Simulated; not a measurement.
**Single-point calculation, with input and output: ZrPdSe3**

System: ZrPdSe3 (5 atoms in the cell).
Method: DFT PBE, scalar-relativistic, plane waves, PAW, spin-polarised.

The structure was made by a generator, so it may or may not be a known phase. Figures and captions count atoms from 1; the log counts them from 0 in places.

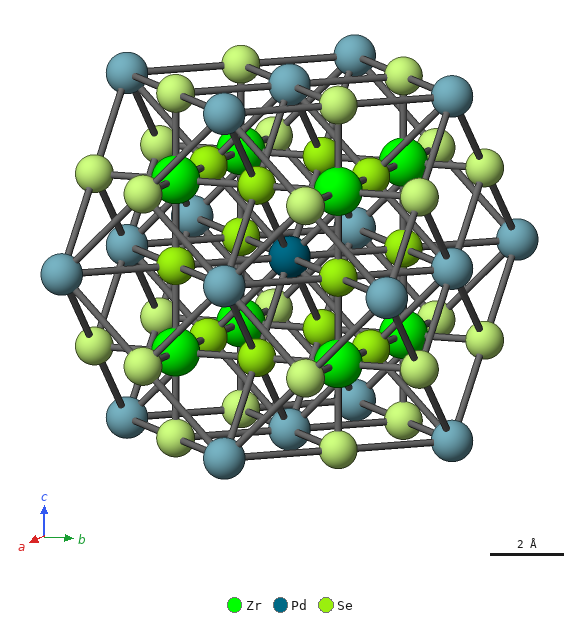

*The structure (ball-and-stick view of the cell of the calculation, seen slightly off an axis; neighbours outside the cell are drawn fainter).*

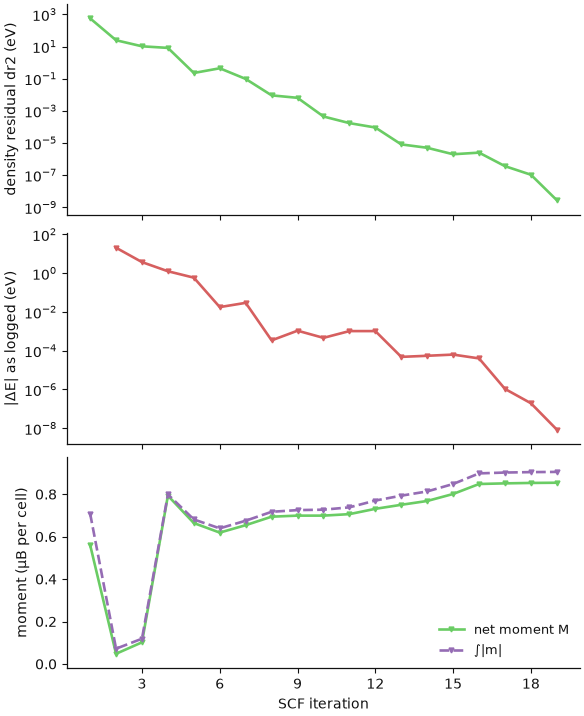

*Convergence of the self-consistent field: density residual dr2, size of the energy change and magnetic moment against the SCF iteration.*

The residual falls almost steadily, with no more than small rises. The net moment goes from 0.6 to 0.9 μB per cell, with excursions between 0.0 and 0.9 on the way.

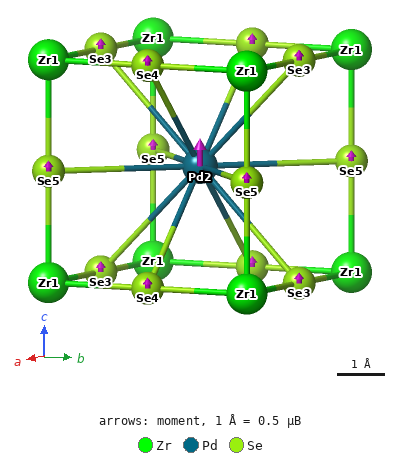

*Magnetic moments of the sites as pink arrows (ball-and-stick view of the cell of the calculation, seen at an oblique angle; atoms are numbered from 1 in the order of the input); small moments hardly show. The run is collinear, so the axis drawn is arbitrary.*

Site moments: Pd2 (0.30 μB); all 3 Se atoms (0.12 μB). They are counted near the atoms and needn't add up to the moment of the cell.

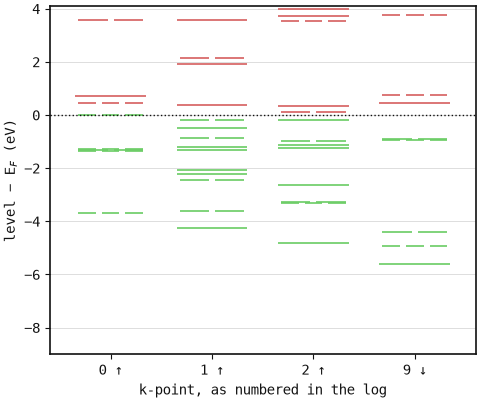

*Kohn–Sham levels near the Fermi level (dotted) at the few k-points that the log prints; levels within 0.02 eV of each other stand side by side.*

The system is metallic on the full mesh.

These pictures come from the run below.

### Input file
```yaml
crystal:
  lattice:
    - [4.79845024, 0.0, 0.0]
    - [0.0, 4.79845024, 0.0]
    - [0.0, 0.0, 4.79845024]
  atoms:
    - { symbol: Zr, position: [0.0, 0.0, 0.0] }
    - { symbol: Pd, position: [0.5, 0.5, 0.5], spin: 1.0 }
    - { symbol: Se, position: [0.5, 0.0, 0.0] }
    - { symbol: Se, position: [0.0, 0.5, 0.0] }
    - { symbol: Se, position: [0.0, 0.0, 0.5] }
basis:
  ecutwfc: 420
kpoints:
  mp_grid: { grid: [4, 4, 4] }
hamiltonian:
  xc: pbe
scf:
  occupations: { method: gaussian, width: 0.1 }
  lower_state_search: "off"
output:
  forces: true
  stress: true
  eigenvalues: true
  populations: true
magnetization:
  spin_polarized: true
```

Command:
```bash
dft run input.yaml --threads 1 --pin off --max-ram 2560MiB --backend cpu --events-out ev --progress --plain --runs-dir out
```

### What the program printed
```
Engine: dft, aarch64-unknown-linux-gnu
Pseudopotentials: kind: paw
Pseudopotential: Zr, paw, valence charge 12, recommended cutoff 420 eV (normal), Zr.paw
Pseudopotential: Pd, paw, valence charge 18, recommended cutoff 420 eV (normal), Pd.paw
Pseudopotential: Se, paw, valence charge 16, recommended cutoff 420 eV (normal), Se.paw
Functional definition: PBE
  parameter kappa = 0.804
  parameter beta = 0.06672455060314922
  exchange = pbe_x(kappa = kappa, mu = beta*pi^2/3)
  correlation = pbe_c(beta = beta)
Crystal: 5 atoms, lattice volume = 110.485 Å³
Basis set: ecut = 420 eV, 2109 PW (Γ), exchange–correlation on 72×72×72 points (8 copies of the dense FFT grid, shifted against one another)
Bands: 48, of which v1, the nominal top of the filled ones, is band 39 counted from 1 (38 counted from 0)
Symmetry: 48 space group operations
Space group: Pm-3m (ITA 221), of the structure as read, at distance tolerance 4.8e-5 Å
Magnetic group: BNS 221.92 (UNI 1594), of the structure as read, at distance tolerance 4.8e-5 Å
k-points: 10 of 64
Non-local potential: Zr, projectors of the file, l = 0: 3, l = 1: 2, l = 2: 2, l = 3: 2
Non-local potential: Pd, projectors of the file, l = 0: 2, l = 1: 2, l = 2: 2, l = 3: 1
Non-local potential: Se, projectors of the file, l = 0: 2, l = 1: 2, l = 2: 3, l = 3: 1
PAW form: soft (Blöchl's): semilocal exchange-correlation on the pseudo side does not see the compensation charge
PAW one-centre angular grid: Zr, 590 points (default); XC on 64 Gauss nodes
PAW one-centre angular grid: Pd, 590 points (default); XC on 64 Gauss nodes
PAW one-centre angular grid: Se, 590 points (default); XC on 64 Gauss nodes
Initial density: superposition of atomic densities (chi_scale 0.1, normalization cell, long waves kept (reshape's long-wave potential 0.00 eV rms))
Starting moments: Σ|m| = 1 μB on 1 of 5 sites
Initial wavefunctions: pseudopotential atomic-orbital guess
Functional: x = pbe(κ = 0.804, μ = 0.2195149727645171), c = pbe(β = 0.06672455060314922)
SCF iter   1: F=—  HF=-27588.883049 eV  |F-HF|=—  |Δ(HF+E_count)|=         —  Δρ=2.28e-1 (↑2.28e-1 ↓2.01e-1)  dr2=5.66e2  dr2_m=2.67e-1  M=0.561 μB ∫|m|=0.709 μB  β_m=0.30  ethr=3.10e-3  ⟨swp⟩=6.0  Hψ=3377  notcnv=0
preconditioner: auto → Kerker (q_TF=auto, 2.574 Å⁻¹)  [metal: Δε(μ)=0.073 eV  Ē_g=8.829 eV  σ=0.100 eV  W_gap=0.39  n_scr=26 (ndim 8)  ℏωp=20.0 eV  f_vac=0.009  D(μ)=4.49/eV (n_scr^D=32)]
spin=Collinear: Kerker preconditioning applied to the charge; magnetization (m = ρ↑ − ρ↓) channel mixes plain (no charge-response kernel on spin).
SCF iter   2: F=—  HF=-27568.286397 eV  |F-HF|=—  |Δ(HF+E_count)|=    2.06e1  Δρ=9.22e-2 (↑5.56e-2 ↓9.22e-2)  dr2=2.46e1  dr2_m=4.31e-1  M=0.048 μB ∫|m|=0.072 μB  β_m=0.30  ethr=3.10e-3  ⟨swp⟩=4.0  Hψ=2559  notcnv=0  defer=32
SCF iter   3: F=—  HF=-27564.551251 eV  |F-HF|=—  |Δ(HF+E_count)|=    3.74e0  Δρ=5.77e-2 (↑3.30e-2 ↓5.77e-2)  dr2=1.03e1  dr2_m=1.97e-1  M=0.102 μB ∫|m|=0.119 μB  β_m=0.30  ethr=3.10e-3  ⟨swp⟩=3.0  Hψ=2082  notcnv=0  defer=53
SCF iter   4: F=—  HF=-27563.292797 eV  |F-HF|=—  |Δ(HF+E_count)|=    1.26e0  Δρ=3.33e-2 (↑2.82e-2 ↓3.33e-2)  dr2=8.20e0  dr2_m=1.57e-2  M=0.793 μB ∫|m|=0.799 μB  β_m=1.00  ethr=3.10e-3  ⟨swp⟩=3.0  Hψ=2119  notcnv=0  defer=56
SCF iter   5: F=—  HF=-27562.704206 eV  |F-HF|=—  |Δ(HF+E_count)|=   5.89e-1  Δρ=1.07e-2 (↑8.35e-3 ↓1.07e-2)  dr2=2.26e-1  dr2_m=4.18e-2  M=0.664 μB ∫|m|=0.681 μB  β_m=0.30  ethr=3.10e-3  ⟨swp⟩=2.2  Hψ=1382  notcnv=0  defer=48
SCF iter   6: F=—  HF=-27562.686449 eV  |F-HF|=—  |Δ(HF+E_count)|=   1.78e-2  Δρ=1.40e-2 (↑2.38e-3 ↓1.40e-2)  dr2=4.43e-1  dr2_m=4.73e-2  M=0.619 μB ∫|m|=0.639 μB  β_m=0.30  ethr=2.90e-4  ⟨swp⟩=2.0  Hψ=1736  notcnv=0  defer=54
SCF iter   7: F=—  HF=-27562.656977 eV  |F-HF|=—  |Δ(HF+E_count)|=   2.95e-2  Δρ=7.27e-3 (↑2.05e-3 ↓7.27e-3)  dr2=9.64e-2  dr2_m=1.73e-2  M=0.654 μB ∫|m|=0.675 μB  β_m=0.30  ethr=2.90e-4  ⟨swp⟩=1.6  Hψ=964  notcnv=0  defer=54
SCF iter   8: F=—  HF=-27562.656635 eV  |F-HF|=—  |Δ(HF+E_count)|=   3.42e-4  Δρ=3.08e-3 (↑3.08e-3 ↓1.15e-3)  dr2=9.17e-3  dr2_m=4.22e-3  M=0.694 μB ∫|m|=0.717 μB  β_m=0.30  ethr=1.24e-4  ⟨swp⟩=2.0  Hψ=1084  notcnv=0  defer=54
SCF iter   9: F=—  HF=-27562.657719 eV  |F-HF|=—  |Δ(HF+E_count)|=   1.08e-3  Δρ=2.46e-3 (↑2.46e-3 ↓9.08e-4)  dr2=6.43e-3  dr2_m=2.69e-3  M=0.699 μB ∫|m|=0.725 μB  β_m=0.30  ethr=1.18e-5  ⟨swp⟩=1.0  Hψ=1012  notcnv=0  defer=54
Mixer restart at iter 9: flushing history
spin-set hold released at iteration 9 (site moments contracting): the magnetisation degrees of freedom join the quasi-Newton model from the next iteration; the mixer history was flushed
SCF iter  10: F=—  HF=-27562.658180 eV  |F-HF|=—  |Δ(HF+E_count)|=   4.61e-4  Δρ=1.63e-3 (↑1.45e-3 ↓1.63e-3)  dr2=4.44e-4  dr2_m=2.28e-3  M=0.699 μB ∫|m|=0.727 μB  β_m=0.46  ethr=8.24e-6  ⟨swp⟩=1.7  Hψ=950  notcnv=0  defer=54
SCF iter  11: F=—  HF=-27562.659207 eV  |F-HF|=—  |Δ(HF+E_count)|=   1.03e-3  Δρ=1.02e-3 (↑1.02e-3 ↓1.02e-3)  dr2=1.72e-4  dr2_m=1.02e-3  M=0.706 μB ∫|m|=0.738 μB  β_m=0.73  ethr=5.69e-7  ⟨swp⟩=2.0  Hψ=1599  notcnv=0  defer=54
SCF iter  12: F=—  HF=-27562.660232 eV  |F-HF|=—  |Δ(HF+E_count)|=   1.03e-3  Δρ=3.06e-4 (↑2.60e-4 ↓3.06e-4)  dr2=9.17e-5  dr2_m=6.87e-5  M=0.731 μB ∫|m|=0.770 μB  β_m=0.82  ethr=2.20e-7  ⟨swp⟩=2.0  Hψ=1410  notcnv=0  defer=54
SCF iter  13: F=—  HF=-27562.660280 eV  |F-HF|=—  |Δ(HF+E_count)|=   4.81e-5  Δρ=1.70e-4 (↑1.70e-4 ↓1.66e-4)  dr2=8.16e-6  dr2_m=2.72e-5  M=0.750 μB ∫|m|=0.793 μB  β_m=0.91  ethr=1.18e-7  ⟨swp⟩=2.3  Hψ=1615  notcnv=0  defer=54
SCF iter  14: F=—  HF=-27562.660335 eV  |F-HF|=—  |Δ(HF+E_count)|=   5.48e-5  Δρ=1.61e-4 (↑1.53e-4 ↓1.61e-4)  dr2=5.03e-6  dr2_m=2.41e-5  M=0.768 μB ∫|m|=0.813 μB  β_m=0.56  ethr=1.05e-8  ⟨swp⟩=2.0  Hψ=1598  notcnv=0  defer=54
SCF iter  15: F=—  HF=-27562.660398 eV  |F-HF|=—  |Δ(HF+E_count)|=   6.31e-5  Δρ=1.04e-4 (↑1.04e-4 ↓8.44e-5)  dr2=1.99e-6  dr2_m=8.68e-6  M=0.801 μB ∫|m|=0.848 μB  β_m=0.98  ethr=6.45e-9  ⟨swp⟩=2.8  Hψ=1723  notcnv=0  defer=54
SCF iter  16: F=—  HF=-27562.660438 eV  |F-HF|=—  |Δ(HF+E_count)|=   4.01e-5  Δρ=2.27e-5 (↑2.14e-5 ↓2.27e-5)  dr2=2.51e-6  dr2_m=1.52e-7  M=0.848 μB ∫|m|=0.898 μB  β_m=0.99  ethr=2.55e-9  ⟨swp⟩=3.0  Hψ=1977  notcnv=0  defer=54
SCF iter  17: F=—  HF=-27562.660439 eV  |F-HF|=—  |Δ(HF+E_count)|=   1.07e-6  Δρ=8.41e-6 (↑8.41e-6 ↓7.58e-6)  dr2=3.62e-7  dr2_m=2.64e-8  M=0.851 μB ∫|m|=0.902 μB  β_m=0.99  ethr=2.55e-9  ⟨swp⟩=2.0  Hψ=1209  notcnv=0  defer=54
SCF iter  18: F=—  HF=-27562.660440 eV  |F-HF|=—  |Δ(HF+E_count)|=   1.95e-7  Δρ=3.79e-6 (↑3.79e-6 ↓3.68e-6)  dr2=1.06e-7  dr2_m=1.70e-9  M=0.853 μB ∫|m|=0.904 μB  β_m=0.93  ethr=1.28e-10  ⟨swp⟩=10.2  Hψ=3884  notcnv=0
SCF iter  19: F=-27562.660440 eV  HF=-27562.660440 eV  |F-HF|=1.78e-9  |Δ(HF+E_count)|=   8.49e-9  Δρ=5.35e-7 (↑5.35e-7 ↓4.68e-7)  dr2=2.76e-9  dr2_m=2.29e-11  M=0.854 μB ∫|m|=0.905 μB  ethr=1.28e-10  ⟨swp⟩=3.8  Hψ=2824  notcnv=0
SCF 1 converged in 19 iterations: F = -27562.660440 eV  dr2 = 2.76e-9
  greatest PAW one-centre occupation: 1.000 electrons in one spin orbital (limit 2), on the Se atom at site 3 (counted from 0), in its partial waves of l = 2
SCF converged after 19 iterations
Magnetization: 0.8537 μB (39.4268 up, 38.5732 down)
Absolute magnetization: 0.8824 μB (∫|ρ↑−ρ↓|, with the PAW one-centre terms)
Spin contamination: 0.0019 ħ² per cell (⟨S²⟩ above its minimum at these occupations)
Per-site moments (μB) at R_I (Å): [(-0.007986823243042401, 0.989680362), (0.30044810524071014, 1.3996193903547145), (0.1156124877233738, 0.989680362), (0.11561248772337357, 0.989680362), (0.11561248772337394, 0.989680362)]
Free energy (F): -27562.660440 eV
Harris-Foulkes:  -27562.660440 eV  (|F-HF|=1.78e-9)
Internal energy: -27562.621518 eV  (E = F + TS)
E sigma→0 (E₀):  -27562.640979 eV
Entropy (-TS):   -0.038921 eV (-7.784 meV/atom)
Fermi energy:    10.747910 eV
--- Per-component energies (eV) ---
  E_band       = -1433.663958
  E_kinetic    = 1224.076726
  E_local      = -10108.943617  (includes V_loc(G=0)·N_el)
  E_nonlocal   = -1488.420788
  E_hartree    = 4697.167749
  E_xc         = -647.511122
  E_vxc        = -702.785983  (∫ρ·V_xc dr)
  E_paw        = -12438.563755  (= ΣΔE_a)
  E_vpaw       = 248.075873  (= ΣTr[D̂ρ^β])
  E_aug_tail   = -0.001467  (compensation charges beyond the density's cutoff)
  E_ewald      = -8800.425243
  E_smearing   = -0.038921  (= −TS)
  E_closure    = -0.000000  (closes the sum)
  Σ components = -27562.660440   (vs F -27562.660440, Δ=0.00e0)
--- Forces (eV/Å), atoms counted from 1 ---
  atom   1  Zr    -0.00000000     0.00000000     0.00000000
  atom   2  Pd     0.00000000     0.00000000     0.00000000
  atom   3  Se    -0.00000000    -0.00000000     0.00000000
  atom   4  Se    -0.00000000     0.00000000    -0.00000000
  atom   5  Se    -0.00000000     0.00000000     0.00000000
  max |Σ_I F_I| component: 1.87e-29 eV/Å
--- Stress (GPa, compression-positive) ---
       21.593825      -0.000000      -0.000000
       -0.000000      21.593825       0.000000
       -0.000000       0.000000      21.593825
  P = ⅓ Tr σ = 21.5938 GPa (215.938 kbar)
--- Band table (eV; the first three rows and the last of 20) ---
  k-point 0 ↑: bands = ["-72.1426", "-37.9417", "-37.9417", "-37.9417", "-37.7158", "-36.7094", "-36.7094", "-36.7085", "-36.7085", "-36.7085", "-36.7073", "-36.6673", "-36.6673", "-36.6611", "-36.6611", "-36.6611", "-36.6562", "-36.6562", "-36.6562", "-36.5814", "-16.0039", "-16.0039", "-16.0039", "-3.3236", "-1.9664", "-1.9664", "7.0648", "7.0648", "7.0648", "9.3805", "9.3805", "9.3805", "9.4359", "9.4359", "9.4831", "9.4831", "9.4831", "10.7431", "10.7431", "10.7431", "11.2002", "11.2002", "11.2002", "11.4654", "14.3090", "14.3090", "17.5127", "17.5127"]
  k-point 1 ↑: bands = ["-72.1426", "-37.9418", "-37.9418", "-37.9418", "-37.7030", "-36.7094", "-36.7091", "-36.7085", "-36.7085", "-36.7085", "-36.7075", "-36.6685", "-36.6673", "-36.6611", "-36.6604", "-36.6604", "-36.6570", "-36.6570", "-36.6562", "-36.5951", "-16.0243", "-16.0025", "-16.0025", "-3.0919", "-1.9482", "-1.8278", "6.4827", "7.1278", "7.1278", "8.2929", "8.2929", "8.5312", "8.6633", "9.4379", "9.5359", "9.8672", "9.8672", "10.2683", "10.5507", "10.5507", "11.1379", "12.6627", "12.8778", "12.8778", "14.3074", "15.5789", "17.0305", "18.3802"]
  k-point 2 ↑: bands = ["-72.1426", "-37.9419", "-37.9418", "-37.9418", "-37.6900", "-36.7094", "-36.7087", "-36.7085", "-36.7085", "-36.7085", "-36.7080", "-36.6701", "-36.6673", "-36.6611", "-36.6587", "-36.6587", "-36.6587", "-36.6587", "-36.6562", "-36.6086", "-16.0444", "-16.0010", "-16.0010", "-2.8747", "-1.9298", "-1.6275", "5.9241", "7.4344", "7.4389", "7.4389", "7.4861", "7.4861", "8.1313", "9.5002", "9.6324", "9.7808", "9.7808", "10.5476", "10.8483", "10.8483", "11.0705", "14.2923", "14.2923", "14.3049", "14.4754", "14.7329", "16.7569", "17.5396"]
  k-point 9 ↓: bands = ["-71.9177", "-37.7102", "-37.7102", "-37.7102", "-37.6420", "-36.6779", "-36.6773", "-36.6773", "-36.6773", "-36.6768", "-36.6768", "-36.6541", "-36.6541", "-36.6541", "-36.6389", "-36.6389", "-36.6389", "-36.6381", "-36.6381", "-36.6381", "-16.0454", "-16.0454", "-16.0454", "-1.3309", "-1.3309", "-1.3309", "5.1532", "5.8049", "5.8049", "5.8049", "6.3629", "6.3629", "9.8007", "9.8007", "9.8007", "9.8444", "9.8444", "11.2194", "11.5034", "11.5034", "11.5034", "14.5201", "14.5201", "14.5201", "18.0731", "18.0731", "18.0731", "20.0291"]
--- Löwdin populations: 5 sites ---
  site symbol       q [e]    m [muB]
     0     Zr     11.8159    -0.0286
     1     Pd     17.4235     0.2729
     2     Se     16.1819     0.2023
     3     Se     16.1819     0.2023
     4     Se     16.1819     0.2023
  spilling = 0.002755 (of n_electrons = 78.000000)
```

### Results in brief

```json
{"quantity": "outcome", "value": "converged"}
{"quantity": "space group (tolerance 0.01 Å)", "value": "Pm-3m (221)"}
{"quantity": "electrons treated", "value": "78"}
{"quantity": "free energy", "value": "−27562.6604 eV"}
{"quantity": "Fermi energy", "value": "10.748 eV"}
{"quantity": "gap on the k-point mesh", "value": "none (metallic)"}
{"quantity": "net moment of the cell", "value": "0.85 μB"}
{"quantity": "integrated absolute moment", "value": "0.88 μB"}
{"quantity": "pressure", "value": "21.59 GPa"}
{"quantity": "largest force (length of the vector)", "value": "under 0.001 eV/Å"}
{"quantity": "hardware", "value": "1 thread of Arm Neoverse V1, 24 GiB of memory available, shared host"}
{"quantity": "wall time", "value": "15 s"}
{"quantity": "peak memory", "value": "0.43 GiB"}
```

### Remarks

The cell is under a pressure of 22 GPa at this level, so it is not at its equilibrium volume.
